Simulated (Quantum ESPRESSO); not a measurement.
**Te2Pt (Moncheite): phonons by level of theory**

Wanted: the same phonon run on Te2Pt (Moncheite) at several levels.

Main program and level: Quantum ESPRESSO 7.5; DFT LDA, scalar-relativistic, plane waves, GBRV ultrasoft pseudopotentials.

**What experiment says.**

“Transport properties of semimetallic transition metal dichalcogenides” (2018, arxiv:1807.08227) reports for PtTe2, trigonal 1T, by single-crystal X-ray diffraction (small single crystal): lattice constant a 4.0257 Å [measurement temperature not stated]; lattice constant c 5.2235 Å [measurement temperature not stated].

“Lorentz-violating type-II Dirac fermions in transition metal dichalcogenide PtTe2” (2017, pmc:5557853) reports for PtTe2, 1T CdI2-type trigonal, by Raman spectroscopy (self-flux grown single crystal): Raman mode (Eg) about 110 cm⁻¹ [measurement temperature not stated]; Raman mode (A1g) about 157 cm⁻¹ [measurement temperature not stated].

Report form: the programs' logs are mostly left out.

The database entry behind the starting cell differs from later determinations by our own check (about 0.4 % short, ideal inner coordinate), so it need not match the best structure at ambient conditions.

## 1. The structure

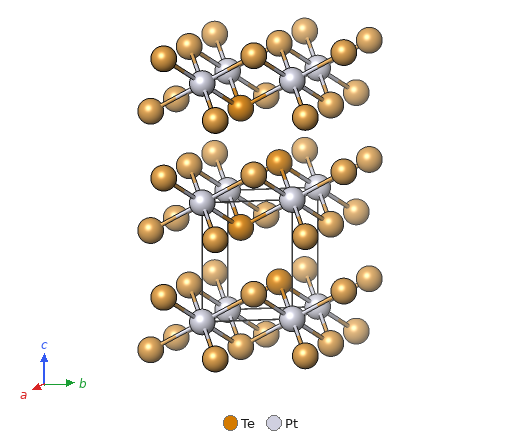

The starting structure, seen slightly off an axis (tellurium orange, platinum light grey). 1×1×2 cells are drawn. Some periodic images of atoms are drawn too.

Structure file:

```cif
data_structure
_symmetry_space_group_name_H-M 'P 1'
_symmetry_Int_Tables_number 1
_cell_length_a 4.0100
_cell_length_b 4.0100
_cell_length_c 5.2010
_cell_angle_alpha 90.000
_cell_angle_beta 90.000
_cell_angle_gamma 120.000
_cell_volume 72.43
loop_
_atom_site_label
_atom_site_type_symbol
_atom_site_fract_x
_atom_site_fract_y
_atom_site_fract_z
_atom_site_occupancy
Te1 Te 0.33333 0.66667 0.25000 1
Te2 Te 0.66667 0.33333 0.75000 1
Pt3 Pt 0.00000 0.00000 0.00000 1
```

## 2. A probe with smearing

A cheap run with smearing and empty bands tells whether the crystal has a gap, which decides between fixed occupations and smearing later on.

Input file probe.in:

```
&CONTROL
  calculation = 'scf'
  prefix      = 'x'
  outdir      = './tmp'
  pseudo_dir  = './pseudo'
  tprnfor     = .true.
  tstress     = .true.
  verbosity   = 'high'
/
&SYSTEM
  ibrav       = 4
  celldm(1)   = 7.57780176
  celldm(3)   = 1.29700748
  nat         = 3
  ntyp        = 2
  ecutwfc     = 40.0
  ecutrho     = 240.0
  occupations = 'smearing'
  smearing    = 'gaussian'
  degauss     = 0.01
/
&ELECTRONS
  conv_thr         = 1.0d-07
  mixing_beta      = 0.7
  electron_maxstep = 100
/
ATOMIC_SPECIES
 Te    127.6000  Te.upf
 Pt    195.0840  Pt.upf
ATOMIC_POSITIONS crystal
 Te     0.333333333   0.666666667   0.250000000
 Te     0.666666667   0.333333333   0.750000000
 Pt     0.000000000   0.000000000   0.000000000
K_POINTS automatic
 6 6 4 0 0 0
```

Started as:

```bash
$ OMP_NUM_THREADS=1 mpirun -n 4 pw.x -nk 4 -in probe.in > probe.out
```

The job ended after 3.9 s (4 MPI ranks of Arm Neoverse V2, shared host).

This step gave:

```yaml
volume_per_atom: 24.14 Å³
pressure: 3.105 GPa
gap_on_the_k_mesh: 0 eV
```

No gap opens on this mesh, so smearing is kept; the start stands at 3.1 GPa.

## 3. Relaxation

The relaxation runs at a cutoff a fifth above that of the response, since stress converges more slowly with the basis than frequencies do. Forces and stress are brought to rest with tight thresholds.

Input file relax.in:

```
&CONTROL
  calculation   = 'vc-relax'
  prefix        = 'x'
  outdir        = './tmp'
  pseudo_dir    = './pseudo'
  tprnfor       = .true.
  tstress       = .true.
  forc_conv_thr = 2.0d-05
  etot_conv_thr = 1.0d-07
  nstep         = 40
/
&SYSTEM
  ibrav       = 4
  celldm(1)   = 7.57780176
  celldm(3)   = 1.29700748
  nat         = 3
  ntyp        = 2
  ecutwfc     = 48
  ecutrho     = 288.0
  occupations = 'smearing'
  smearing    = 'mv'
  degauss     = 0.02
/
&ELECTRONS
  conv_thr         = 1.0d-11
  mixing_beta      = 0.7
  electron_maxstep = 100
/
&IONS
/
&CELL
  press_conv_thr = 0.2
/
ATOMIC_SPECIES
 Te    127.6000  Te.upf
 Pt    195.0840  Pt.upf
ATOMIC_POSITIONS crystal
 Te     0.333333333   0.666666667   0.250000000
 Te     0.666666667   0.333333333   0.750000000
 Pt     0.000000000   0.000000000   0.000000000
K_POINTS automatic
 12 12 8 0 0 0
```

Started as:

```bash
$ OMP_NUM_THREADS=1 mpirun -n 4 pw.x -nk 4 -in relax.in > relax.out
```

It took 5.2 min on 4 MPI ranks; 21 min of CPU time.

Relaxation path:

```tsv
step	energy less that of the first step (eV)	largest force (eV/Å)	pressure (GPa)	volume (Å³)
1	0.0000	0.8387	3.27	72.43
2	-0.0356	0.4268	0.26	73.64
3	-0.0447	0.2243	-0.88	73.90
4	-0.0519	0.0745	-1.33	73.64
5	-0.0599	0.0754	-1.16	72.71
6	-0.0631	0.0895	-0.48	71.93
7	-0.0644	0.0391	0.06	71.56
8	-0.0651	0.0051	0.30	71.43
9	-0.0658	0.0303	0.33	71.38
10	-0.0661	0.0226	0.17	71.41
11	-0.0662	0.0062	0.03	71.45
12	-0.0662	0.0005	0.00	71.46
13	-0.0662	0.0000	0.00	71.46
14	-0.0662	0.0004	0.00	71.46
15	-0.0660	0.0004	-0.01	71.46
```

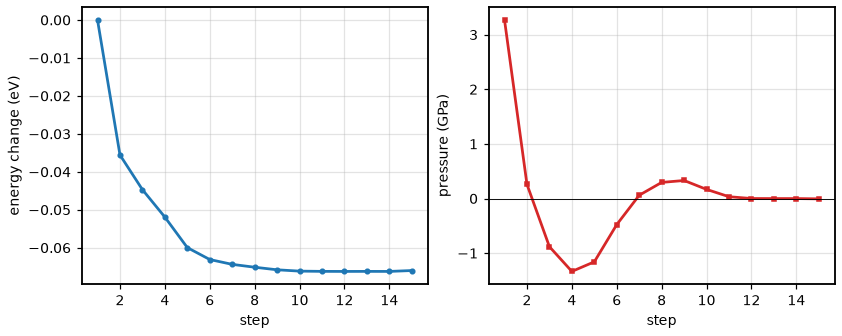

Energy and pressure along the relaxation.

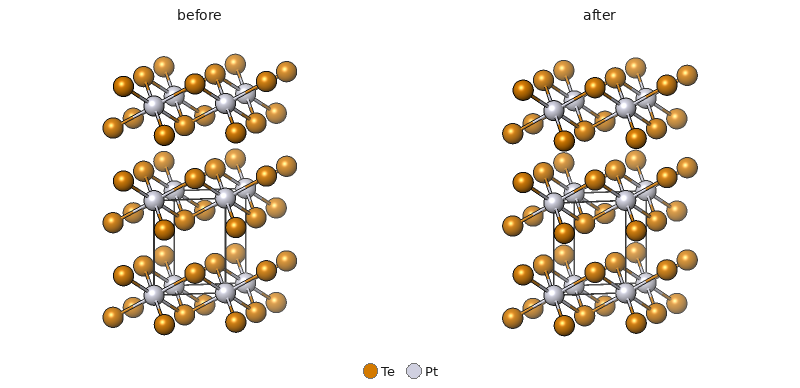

Before and after, at one scale.

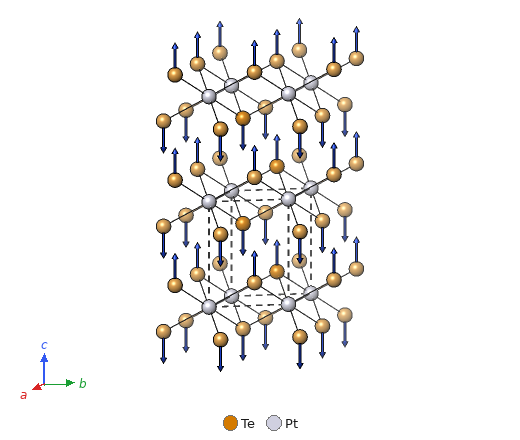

Displacements in the relaxation, exaggerated, measured against the changing cell; the longest in the cell stands for 0.08 Å. 1×1×2 cells are drawn. Some periodic images of atoms are drawn too.

```tsv
conventional cell, symmetrised	before	after	change
a (Å)	4.010	4.033	+0.6 %
b (Å)	4.010	4.033	+0.6 %
c (Å)	5.201	5.074	-2.4 %
volume (Å³/atom)	24.14	23.82	-1.3 %
```

The atoms that moved most (Å, as changes of fractional coordinates times the final cell):

```tsv
atom	dx	dy	dz	length
Te2	0.000	0.000	-0.083	0.083
Te1	0.000	0.000	0.083	0.083
```

Final coordinates:

```xyz
3
Lattice="4.0328 0.0000 0.0000 -2.0164 3.4925 0.0000 0.0000 0.0000 5.0739" Properties=species:S:1:pos:R:3 pbc="T T T"
Te    0.0000    2.3283    1.3511
Te    2.0164    1.1642    3.7228
Pt    0.0000    0.0000    0.0000
```

The last row of the table of steps is pw.x's closing run on a basis chosen anew for the final cell, so its energy can jump.

Read from the output:

```
volume per atom : 23.82 Å³
pressure        : -0.005 GPa
```

The volume changes by -1.3 % from the cell with which this run began.

## 4. Ground state

Perturbation theory inherits every error of the wavefunctions, so the threshold is set near the limit of the arithmetic. Smearing stays on, as the first look found no gap above 0.3 eV.

Input file scf.in:

```
&CONTROL
  calculation = 'scf'
  prefix      = 'x'
  outdir      = './tmp'
  pseudo_dir  = './pseudo'
  tprnfor     = .true.
  tstress     = .true.
/
&SYSTEM
  ibrav       = 4
  celldm(1)   = 7.62089643
  celldm(3)   = 1.25816731
  nat         = 3
  ntyp        = 2
  ecutwfc     = 40.0
  ecutrho     = 240.0
  occupations = 'smearing'
  smearing    = 'mv'
  degauss     = 0.02
/
&ELECTRONS
  conv_thr         = 1.0d-12
  mixing_beta      = 0.7
  electron_maxstep = 100
/
ATOMIC_SPECIES
 Te    127.6000  Te.upf
 Pt    195.0840  Pt.upf
ATOMIC_POSITIONS crystal
 Te     0.333333333   0.666666667   0.266282634
 Te     0.666666667   0.333333333   0.733717366
 Pt     0.000000000   0.000000000   0.000000000
K_POINTS automatic
 12 12 8 0 0 0
```

Started as:

```bash
$ OMP_NUM_THREADS=1 mpirun -n 4 pw.x -nk 4 -in scf.in > scf.out
```

Run time: 22 s. Hardware: 4 MPI ranks; 87 s of CPU time.

This step gave:

```
pressure : -0.161 GPa
```

The cell stands at -0.16 GPa, close enough for phonons.

## 5. Linear response at Γ

At q = 0 one unit cell holds all displacements; symmetry groups them into irreducible representations that are solved one by one. With smeared occupations no response to a homogeneous field can be asked.

Input file ph.in:

```
phonons
&INPUTPH
  prefix       = 'x'
  outdir       = './tmp'
  fildyn       = 'g.dyn'
  tr2_ph       = 1.0d-18
  alpha_mix(1) = 0.4
  nmix_ph      = 8
/
0.000000000000 0.000000000000 0.000000000000
```

Started as:

```bash
$ OMP_NUM_THREADS=1 mpirun -n 4 ph.x -nk 4 -in ph.in > ph.out
```

Wall time 8.5 min (4 MPI ranks); 34 min of CPU time.

Read from the output:

- largest acoustic frequency at the zone centre before the sum rule: -5.33 cm⁻¹
- highest optical zone-centre mode (no LO-TO term): 176.9 cm⁻¹
- lowest optical zone-centre mode: 109.4 cm⁻¹

The acoustic modes at Γ come out as far as 5.3 cm⁻¹ from zero, where they should vanish, a small numerical error.

## 6. Modes with the sum rule

A rigid shift of the crystal must cost nothing, but grids and finite bases break this; the acoustic sum rule is imposed before the matrix is diagonalised again.

Input file dynmat.in:

```
&INPUT
  fildyn = 'g.dyn'
  asr    = 'crystal'
  fileig = 'dynmat.eig'
/
```

Started as:

```bash
$ dynmat.x -in dynmat.in > dynmat.out
```

Wall time 0.47 s (1 thread).

Numbers from this step:

| Item | Value |
| --- | --- |
| highest optical zone-centre mode (no LO-TO term) | 176.8 cm⁻¹ |

Unit eigenvectors of the mass-weighted matrix after the sum rule; no LO-TO term. Modes at Γ, with each element's share of the kinetic energy:

```tsv
mode	frequency (cm⁻¹)	symmetry	Te %	Pt %
1	0.0	acoustic	57	43
2	0.0	acoustic	57	43
3	0.0	acoustic	57	43
4	109.4	Eg	100	0
5	109.4	Eg	100	0
6	157.8	A1g	100	0
7	166.4	A2u	43	57
8	176.8	Eu	43	57
9	176.8	Eu	43	57
```

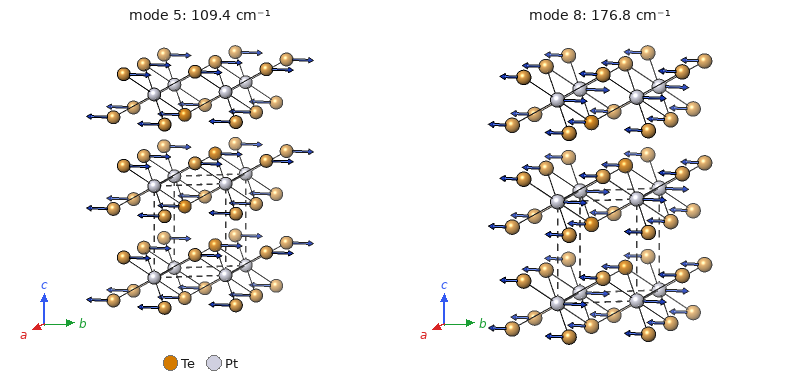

Displacement patterns of modes 5 and 8 at Γ; arrows are exaggerated. 1×1×2 cells are drawn. Some periodic images of atoms are drawn too.

The rule moves no optical mode by more than 0.1 cm⁻¹.

## 7. Relaxation, PBE, GBRV ultrasoft

Each level has its own equilibrium cell, and frequencies belong to that cell.

The potential files change with the level, under the same file names as before.

This step: DFT PBE, scalar-relativistic, plane waves, GBRV ultrasoft pseudopotentials (Quantum ESPRESSO 7.5).

relax.in: that of step 3 with these lines changed.

```diff
@@ -13,4 +13,4 @@
   ibrav       = 4
-  celldm(1)   = 7.57780176
-  celldm(3)   = 1.29700748
+  celldm(1)   = 7.62089643
+  celldm(3)   = 1.25816731
   nat         = 3
@@ -37,4 +37,4 @@
 ATOMIC_POSITIONS crystal
- Te     0.333333333   0.666666667   0.250000000
- Te     0.666666667   0.333333333   0.750000000
+ Te     0.333333333   0.666666667   0.266282634
+ Te     0.666666667   0.333333333   0.733717366
  Pt     0.000000000   0.000000000   0.000000000
```

Started as:

```bash
$ OMP_NUM_THREADS=1 mpirun -n 4 pw.x -nk 4 -in relax.in > relax.out
```

Elapsed: 5.3 min, on 4 MPI ranks.

The steps of the relaxation:

```tsv
step	energy less that of the first step (eV)	largest force (eV/Å)	pressure (GPa)	volume (Å³)
1	0.0000	0.3216	6.53	71.46
2	-0.0670	0.0598	2.30	73.87
3	-0.0792	0.1979	0.42	75.27
4	-0.0823	0.2019	-0.06	75.80
5	-0.0855	0.1715	-0.30	76.25
6	-0.0892	0.1050	-0.38	76.73
7	-0.0919	0.0079	-0.19	77.26
8	-0.0924	0.0326	-0.06	77.30
9	-0.0929	0.0473	0.11	77.31
10	-0.0933	0.0367	0.18	77.32
11	-0.0935	0.0145	0.11	77.37
12	-0.0935	0.0015	0.03	77.42
13	-0.0935	0.0004	0.00	77.44
14	-0.0935	0.0002	0.00	77.44
15	-0.0963	0.0004	0.05	77.44
```

```tsv
conventional cell, symmetrised	before	after	change
a (Å)	4.033	4.103	+1.7 %
b (Å)	4.033	4.103	+1.7 %
c (Å)	5.074	5.313	+4.7 %
volume (Å³/atom)	23.82	25.81	+8.4 %
```

The atoms that moved most (Å, as changes of fractional coordinates times the final cell):

```tsv
atom	dx	dy	dz	length
Te1	0.000	0.000	-0.045	0.045
Te2	0.000	0.000	0.045	0.045
```

The relaxed structure:

```xyz
3
Lattice="4.1026 0.0000 0.0000 -2.0513 3.5530 0.0000 0.0000 0.0000 5.3129" Properties=species:S:1:pos:R:3 pbc="T T T"
Te    0.0000    2.3686    1.3694
Te    2.0513    1.1843    3.9435
Pt    0.0000    0.0000    0.0000
```

Read from the output:

| Quantity | Value |
| --- | --- |
| volume per atom | 25.81 Å³ |
| pressure | 0.05467 GPa |

The volume changes by +8.4 % from the cell with which this run began.

## 8. Ground state, PBE, GBRV ultrasoft

scf.in: that of step 4 with these lines changed.

```diff
@@ -10,4 +10,4 @@
   ibrav       = 4
-  celldm(1)   = 7.62089643
-  celldm(3)   = 1.25816731
+  celldm(1)   = 7.75281611
+  celldm(3)   = 1.29500831
   nat         = 3
@@ -29,4 +29,4 @@
 ATOMIC_POSITIONS crystal
- Te     0.333333333   0.666666667   0.266282634
- Te     0.666666667   0.333333333   0.733717366
+ Te     0.333333333   0.666666667   0.257751994
+ Te     0.666666667   0.333333333   0.742248006
  Pt     0.000000000   0.000000000   0.000000000
```

Started as:

```bash
$ OMP_NUM_THREADS=1 mpirun -n 4 pw.x -nk 4 -in scf.in > scf.out
```

The job ended after 23 s (4 MPI ranks; 90 s of CPU time).

Numbers from this step:

```yaml
pressure: -0.1037 GPa
```

## 9. Zone-centre response, PBE, GBRV ultrasoft

It starts from a fresh copy of the ground state of step 8.

ph.in is that of step 5.

Started as:

```bash
$ OMP_NUM_THREADS=1 mpirun -n 4 ph.x -nk 4 -in ph.in > ph.out
```

Run time: 9.5 min. Hardware: 4 MPI ranks.

This step gave:

* largest acoustic frequency at the zone centre before the sum rule: -2.72 cm⁻¹
* highest optical zone-centre mode (no LO-TO term): 164.7 cm⁻¹
* lowest optical zone-centre mode: 101.3 cm⁻¹

The acoustic modes at Γ come out as far as 2.7 cm⁻¹ from zero, where they should vanish, a small numerical error.

## 10. Modes with the sum rule, PBE, GBRV ultrasoft

dynmat.in is that of step 6.

Started as:

```bash
$ dynmat.x -in dynmat.in > dynmat.out
```

Run time: 0.47 s. Hardware: 1 thread.

Unit eigenvectors of the mass-weighted matrix after the sum rule; no LO-TO term. The modes at Γ (shares of kinetic energy by element, %):

```tsv
mode	frequency (cm⁻¹)	symmetry	Te %	Pt %
1	0.0	acoustic	57	43
2	0.0	acoustic	57	43
3	0.0	acoustic	57	43
4	101.3	Eg	100	0
5	101.3	Eg	100	0
6	142.4	A1g	100	0
7	158.2	A2u	43	57
8	164.7	Eu	43	57
9	164.7	Eu	43	57
```

With PBE and GBRV ultrasoft the highest optical mode lies at 165 cm⁻¹, -6.9 % from the first level, in a cell 8.4 % larger.

## 11. Check by a frozen phonon, PBE, GBRV ultrasoft

The atoms are moved along one mode, by 0.015 Å at most in any Cartesian component, and the restoring forces give its frequency without the response code: a check of the response kernel of this functional.

Input file frozen.in:

```
&CONTROL
  calculation = 'scf'
  prefix      = 'x'
  outdir      = './tmp'
  pseudo_dir  = './pseudo'
  tprnfor     = .true.
/
&SYSTEM
  ibrav       = 4
  celldm(1)   = 7.75281611
  celldm(3)   = 1.29500831
  nat         = 3
  ntyp        = 2
  ecutwfc     = 40.0
  ecutrho     = 240.0
  occupations = 'smearing'
  smearing    = 'mv'
  degauss     = 0.02
/
&ELECTRONS
  conv_thr         = 1.0d-11
  mixing_beta      = 0.7
  electron_maxstep = 100
/
ATOMIC_SPECIES
 Te    127.6000  Te.upf
 Pt    195.0840  Pt.upf
ATOMIC_POSITIONS crystal
 Te     0.330538455   0.666666667   0.257751994
 Te     0.663871788   0.333333333   0.742248006
 Pt     0.003656206   0.000000000   0.000000000
K_POINTS automatic
 12 12 8 0 0 0
```

Started as:

```bash
$ OMP_NUM_THREADS=1 mpirun -n 4 pw.x -nk 4 -in frozen.in > frozen.out
```

Elapsed: 50 s, on 4 MPI ranks.

Numbers from this step:

```
frequency from the forces      : 164.7 cm⁻¹
frequency from linear response : 164.7 cm⁻¹
```

The forces give 164.7 cm⁻¹ against 164.7 cm⁻¹ from linear response after the sum rule.

## 12. Check by a frozen phonon, PBE, GBRV ultrasoft

frozen.in: that of step 11 with these lines changed.

```diff
@@ -28,5 +28,5 @@
 ATOMIC_POSITIONS crystal
- Te     0.330538455   0.666666667   0.257751994
- Te     0.663871788   0.333333333   0.742248006
- Pt     0.003656206   0.000000000   0.000000000
+ Te     0.334488639   0.670888490   0.257751994
+ Te     0.665511361   0.329111510   0.742248006
+ Pt     0.000000000   0.000000000   0.000000000
 K_POINTS automatic
```

Elapsed: 91 s, on 4 MPI ranks; 6.1 min of CPU time.

This step gave:

```
frequency from the forces      : 100.5 cm⁻¹
frequency from linear response : 101.3 cm⁻¹
```

The forces give 100.5 cm⁻¹ against 101.3 cm⁻¹ from linear response after the sum rule.

## 13. Relaxing the cell and atoms, PBEsol, GBRV ultrasoft

The potential files change with the level, under the same file names as before.

This step: DFT PBEsol, scalar-relativistic, plane waves, GBRV ultrasoft pseudopotentials (Quantum ESPRESSO 7.5).

relax.in is that of step 7.

Started as:

```bash
$ OMP_NUM_THREADS=1 mpirun -n 4 pw.x -nk 4 -in relax.in > relax.out
```

Wall time 4.6 min (4 MPI ranks).

The steps of the relaxation:

```tsv
step	energy less that of the first step (eV)	largest force (eV/Å)	pressure (GPa)	volume (Å³)
1	0.0000	0.1158	1.90	71.46
2	-0.0058	0.0039	0.64	72.16
3	-0.0066	0.0483	0.07	72.52
4	-0.0068	0.0456	0.00	72.59
5	-0.0069	0.0382	-0.02	72.64
6	-0.0070	0.0251	-0.03	72.70
7	-0.0071	0.0041	-0.01	72.77
8	-0.0071	0.0025	0.00	72.78
9	-0.0071	0.0052	0.01	72.79
10	-0.0071	0.0056	0.01	72.80
11	-0.0071	0.0027	0.01	72.81
12	-0.0071	0.0007	0.00	72.81
13	-0.0071	0.0000	0.00	72.81
14	-0.0076	0.0001	0.01	72.81
```

```tsv
conventional cell, symmetrised	before	after	change
a (Å)	4.033	4.056	+0.6 %
b (Å)	4.033	4.056	+0.6 %
c (Å)	5.074	5.111	+0.7 %
volume (Å³/atom)	23.82	24.27	+1.9 %
```

The relaxed structure:

```xyz
3
Lattice="4.0558 0.0000 0.0000 -2.0279 3.5124 0.0000 0.0000 0.0000 5.1110" Properties=species:S:1:pos:R:3 pbc="T T T"
Te    0.0000    2.3416    1.3554
Te    2.0279    1.1708    3.7556
Pt    0.0000    0.0000    0.0000
```

Numbers from this step:

```
volume per atom : 24.27 Å³
pressure        : 0.01100 GPa
```

The volume changes by +1.9 % from the cell with which this run began.

## 14. Ground state, PBEsol, GBRV ultrasoft

scf.in: that of step 8 with these lines changed.

```diff
@@ -10,4 +10,4 @@
   ibrav       = 4
-  celldm(1)   = 7.75281611
-  celldm(3)   = 1.29500831
+  celldm(1)   = 7.66433086
+  celldm(3)   = 1.26017783
   nat         = 3
@@ -29,4 +29,4 @@
 ATOMIC_POSITIONS crystal
- Te     0.333333333   0.666666667   0.257751994
- Te     0.666666667   0.333333333   0.742248006
+ Te     0.333333333   0.666666667   0.265198048
+ Te     0.666666667   0.333333333   0.734801952
  Pt     0.000000000   0.000000000   0.000000000
```

Started as:

```bash
$ OMP_NUM_THREADS=1 mpirun -n 4 pw.x -nk 4 -in scf.in > scf.out
```

Elapsed: 23 s, on 4 MPI ranks.

Numbers from this step:

```yaml
pressure: -0.1473 GPa
```

(Part 1 of 2 ends here.)

[Host names and launcher messages were left out of these logs when they were recorded.]

[Logs are printed without paths, hosts, clocks, repeated set-up lines and the standing remarks that a program may print on its own settings, such as how far it seeks lower states.]

[Hosts, paths, dates, database ids (printed as entryN), source tags and the programs' standing remarks are cut or masked in the printed files.]
